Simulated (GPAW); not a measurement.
# InP: optical spectrum from first principles

Wanted: where InP starts to absorb, how strongly, and its refractive index. The cell comes from an older database entry, whose edges can differ from later determinations, mostly by under a per cent.

Method: DFT, PBE, plane-wave PAW (GPAW data sets), scalar-relativistic, RPA, optical limit, in GPAW 26.7.0.

The database entry behind the starting cell differs from later determinations by our own check (0.1 to 0.3 % short, probably kX units), so it need not match the best structure at ambient conditions.

## Step 1: The structure

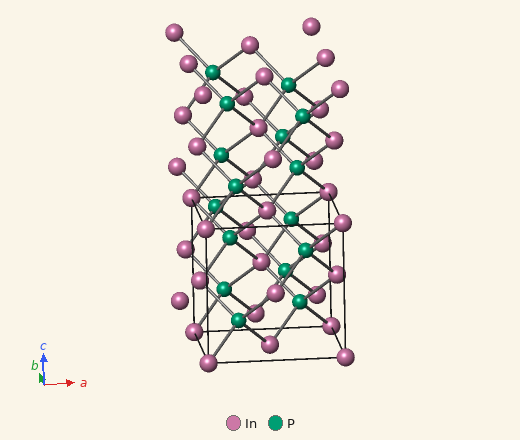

The cell as given, slightly off an axis (indium pink, phosphorus teal). 1×2×2 cells are drawn. This picture shows the conventional cell, with its axes. Bonds to atoms that aren't drawn are left out. Some periodic images of atoms are drawn too.

Structure file:

```xyz
2
Lattice="0.0000 2.9305 2.9305 2.9305 0.0000 2.9305 2.9305 2.9305 0.0000" Properties=species:S:1:pos:R:3 pbc="T T T"
In    0.0000    0.0000    0.0000
P     4.3957    4.3957    4.3957
```

## Step 2: Dielectric function, RPA

Local fields let the induced charge screen the field inside the cell, which as a rule lowers ε, most along directions where the density is uneven.

Contents of df.py:

```python
from gpaw.response.df import DielectricFunction

df = DielectricFunction('full.gpw', frequencies={'type': 'nonlinear', 'domega0': 0.03, 'omega2': 8},
                        ecut=50,
                        eta=0.15,
                        nbands=34,
                        txt='df.txt')
for direction in ['x']:
    df.get_dielectric_function(xc='RPA', direction=direction, filename=f'df_{direction}.csv')
```

On the command line:

```
OMP_NUM_THREADS=1 python df.py
```

What it wrote:

```text
Using integrator: PointIntegrator
NonLinearFrequencyDescriptor(from 0.000 to 48.709 eV, 462 points)
Nonperiodic BCs:  [False False False]
Using integrator: PointIntegrator
NonLinearFrequencyDescriptor(from 0.000 to 48.709 eV, 462 points)
Nonperiodic BCs:  [False False False]

Calculating chi0 body with:
    Ground state adapter containing:
    Number of spins: 1
    Number of kpoints: 1000
    Number of irreducible kpoints: 47
    Number of completely occupied states: 9
    Number of partially occupied states: 9

    Linear response parametrization:
    q_c: [0.0, 0.0, 0.0]
    Number of frequency points: 462
    Planewave cutoff: 50.0
    Number of bands: 34
    Number of planewaves: 51
    Broadening (eta): 0.15

Integrating chi0 body.

Symmetries of q_c:
    Direct symmetries (Uq -> q): 24
    Indirect symmetries (TUq -> q): 24
In total 48 allowed symmetries.

47 groups of equivalent kpoints. 95.3% reduction.

Integral kind: spectral function

Calculating chi0 optical extensions with:
    Ground state adapter containing:
    Number of spins: 1
    Number of kpoints: 1000
    Number of irreducible kpoints: 47
    Number of completely occupied states: 9
    Number of partially occupied states: 9

    Linear response parametrization:
    Number of frequency points: 462
    Planewave cutoff: 50.0
    Number of bands: 34
    Number of planewaves: 51
    Broadening (eta): 0.15
Integrating chi0 head and wings.

Symmetries of q_c:
    Direct symmetries (Uq -> q): 24
    Indirect symmetries (TUq -> q): 24
In total 48 allowed symmetries.

47 groups of equivalent kpoints. 95.3% reduction.

Integral kind: spectral function wings
```

It took 7.3 s on 1 thread of Arm Neoverse V2, shared host; peak memory 0.3 GiB.

Read-outs, printed or worked out from the files:

```
electronic dielectric constant ε∞, mean over x, y and z (by symmetry where fewer were run) : 11.86
main peak of Im epsilon, first axis                                                        : 4.244 eV
```

Some rows of df_x.csv (energy; Re and Im without local fields; Re and Im with them):

```text
0.000000, 12.929572, 0.000000, 11.862899, -0.000000
0.429336, 13.757793, 1.081194, 12.677908, 1.071629
0.878195, 10.162150, 2.357720, 9.002409, 2.351330
1.347938, 13.237009, 1.636668, 11.954952, 1.562089
1.840057, 12.723522, 2.907489, 11.261151, 2.757064
2.356191, 12.845029, 9.255656, 11.402159, 8.677524
2.898142, 11.972369, 8.500137, 10.217592, 7.660269
3.467895, 9.016960, 9.016730, 7.063434, 8.077318
4.067647, 12.110447, 20.538069, 10.566938, 15.369078
4.699832, 2.185498, 11.239035, 1.617469, 8.794864
5.367152, -4.425985, 8.878583, -3.952852, 8.013724
6.072622, -4.194537, 6.502197, -2.940562, 5.726093
6.819608, -4.055262, 4.631462, -2.857698, 4.579141
7.611886, -3.030706, 3.236648, -2.198087, 3.065206
8.453705, -2.513635, 1.976942, -1.973339, 2.124556
9.349861, -1.934765, 1.529804, -1.439558, 1.673681
10.305790, -1.505154, 1.071162, -1.109808, 1.304340
11.327680, -0.938895, 0.704953, -0.717863, 0.818734
12.422601, -0.551797, 0.538140, -0.339372, 0.579406
13.598673, -0.287477, 0.301055, -0.147465, 0.480977
```

The Im ε, E ∥ x has structure finer than the step of the table below, so its rows give means over 0.5 eV, whole bins alone (the curve runs from 0 to 14.0 eV). Peaks (eV: height): 0.72: 4.70, 4.24: 20.2, 5.08: 14.1.

Values under the direct gap are tails of Lorentzian lines. Im ε, E ∥ x against photon energy; means over each step:

```
photon energy (eV)  Im ε, E ∥ x
               0.5         2.15
               1.0         1.90
               1.5         2.98
               2.0         4.38
               2.5         8.04
               3.0         8.45
               3.5         8.45
               4.0         13.8
               4.5         12.5
               5.0         12.1
               5.5         8.09
               6.0         6.26
               6.5         5.37
               7.0         4.05
               7.5         3.23
               8.0         2.55
               8.5         2.10
               9.0         1.83
               9.5         1.59
              10.0         1.27
              10.5         1.11
              11.0        0.891
              11.5        0.746
              12.0        0.588
              12.5        0.570
              13.0        0.524
              13.5        0.481
```

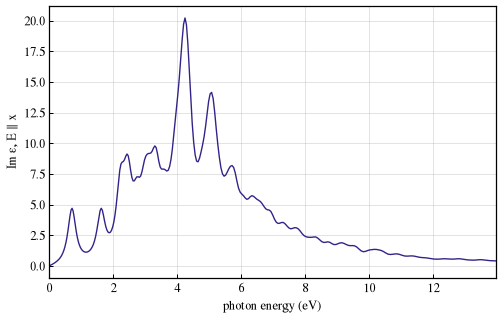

Im ε, E ∥ x against photon energy.

Table of Re ε, E ∥ x by photon energy:

```csv
photon energy (eV),"Re ε, E ∥ x"
0,11.9
1,9.67
2,13.3
3,9.88
4,11.1
5,1.19
6,-3.16
7,-3.14
8,-2.22
9,-1.37
10,-1.02
11,-0.896
12,-0.504
13,-0.265
```

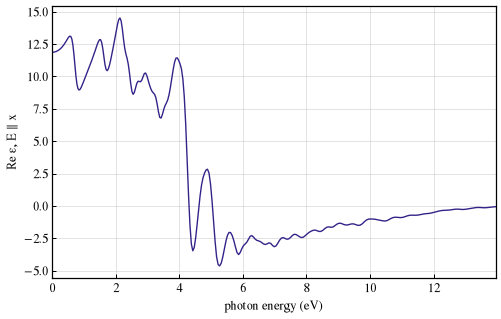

Re ε, E ∥ x against photon energy.

Refractive index n and extinction k against photon energy:

```
photon energy (eV)      n      k
                 0   3.44      0
                 1   3.12  0.224
                 2   3.68  0.456
                 3   3.40   1.29
                 4   3.78   1.78
                 5   2.73   2.50
                 6   1.33   2.22
                 7  0.998   2.03
                 8  0.729   1.66
                 9  0.663   1.34
                10  0.560   1.15
                11  0.430   1.04
                12  0.357  0.795
                13  0.397  0.650
```

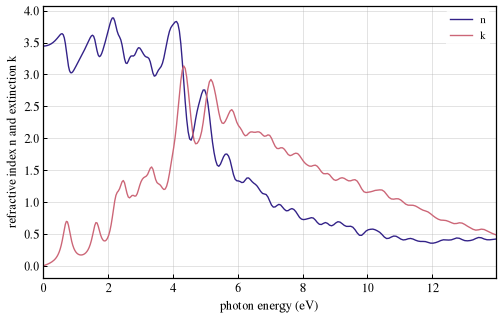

Refractive index n and extinction k, plotted against photon energy.

The reflectivity at normal incidence, E ∥ x has structure finer than the step of the table below, so its rows give means over 1 eV, whole bins alone (the curve runs from 0 to 14.0 eV). Peaks (eV: height): 4.4: 53.9, 5.2: 54.2, 5.9: 51.1, 7.0: 51.2, 7.9: 50.1, 9.8: 49.6, 10.6: 47.9.

The reflectivity at normal incidence, E ∥ x by photon energy; means over each step:

| photon energy (eV) | reflectivity at normal incidence, E ∥ x (%) |
| --- | --- |
| 1 | 29.5 |
| 2 | 33.6 |
| 3 | 34.1 |
| 4 | 42.4 |
| 5 | 45.8 |
| 6 | 46.9 |
| 7 | 48.4 |
| 8 | 47.4 |
| 9 | 44.2 |
| 10 | 44.1 |
| 11 | 44.1 |
| 12 | 40.0 |
| 13 | 30.7 |

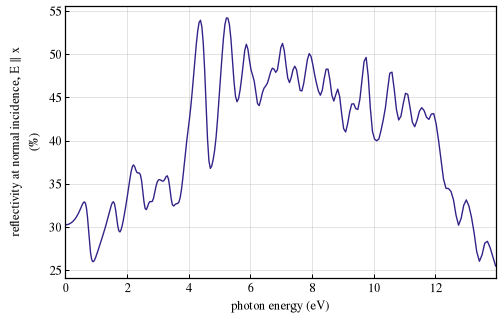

Reflectivity at normal incidence, E ∥ x against photon energy.

The Im ε, E ∥ x has structure finer than the step of the table below, so its rows give means over 1 eV, whole bins alone (the curve runs from 0 to 14.0 eV). Peaks (eV: height): without local fields 0.7: 4.69, 4.2: 24.7, 5.0: 17.1; with local fields 0.7: 4.70, 4.2: 20.2, 5.1: 14.1.

Values under the direct gap are tails of Lorentzian lines. Im ε, E ∥ x against photon energy; means over each step:

```csv
photon energy (eV),without local fields,with local fields
1,2.31,2.28
2,5.74,5.39
3,9.15,8.32
4,15.7,12.8
5,12.4,10.4
6,7.57,6.50
7,4.21,4.15
8,2.57,2.60
9,1.75,1.82
10,1.16,1.32
11,0.745,0.888
12,0.550,0.612
13,0.423,0.526
```

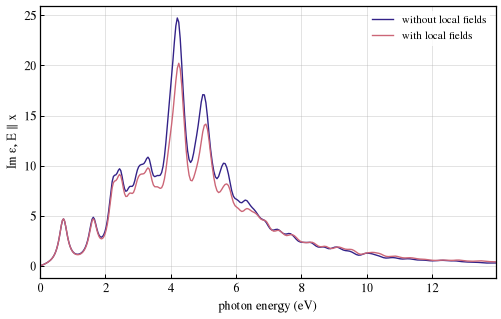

Im ε, E ∥ x against photon energy.

Optical constants at common wavelengths, from n + ik = √ε:

| wavelength (nm) | n | k | R (%) | 1/α |
| --- | --- | --- | --- | --- |
| 1550 | 3.09 | 0.586 | 27.6 | 211 nm |
| 1064 | 3.28 | 0.172 | 28.5 | 493 nm |
| 532 | 3.61 | 1.186 | 36.3 | 36 nm |
| 405 | 3.35 | 1.360 | 35.5 | 24 nm |
| 365 | 3.01 | 1.491 | 34.2 | 19 nm |
| 308 | 3.80 | 1.859 | 42.6 | 13 nm |
| 248 | 2.73 | 2.498 | 45.8 | 7.9 nm |

Below the direct gap, k and the depth come from the tails of the Lorentzian lines, not from transitions.

Rows near the edge hang on the gap, which this functional as a rule makes too small, and phonon-assisted absorption is left out.

## Step 3: Results

```yaml
electronic_dielectric_constant_eps_infinity_mean_over_x_y_and_z_by_symmetry_where_fewer_were_run_rpa: 11.9
main_peak_of_im_epsilon_first_axis: 4.24 eV
```

At this level (PBE, RPA) InP has ε∞ = 11.9 and n = 3.09 at 1550 nm, and Im ε peaks at 4.2 eV. Local fields change the static value along x from 12.93 to 11.86 (-8 %). Distinct maxima of Im ε, read by a parabola through the highest points, lie at 2.43 eV (9.1), 3.30 eV (9.8), 4.24 eV (20) and 5.06 eV (14). Excitons and phonon-assisted transitions are missing; PBE gaps are as a rule too small, which pulls the onset down and ε∞ up. Spin-orbit coupling is left out although heavy atoms are present. The sum runs over mesh points, so small or evenly spaced maxima can still be ripples of the mesh.

[Machine, clock and banner lines and Python warnings are left out of the logs.]

[Logs are printed without paths, hosts, clocks, repeated set-up lines and the standing remarks that a program may print on its own settings, such as how far it seeks lower states.]

[Hosts, paths, dates, database ids (printed as entryN), source tags and the programs' standing remarks are cut or masked in the printed files.]
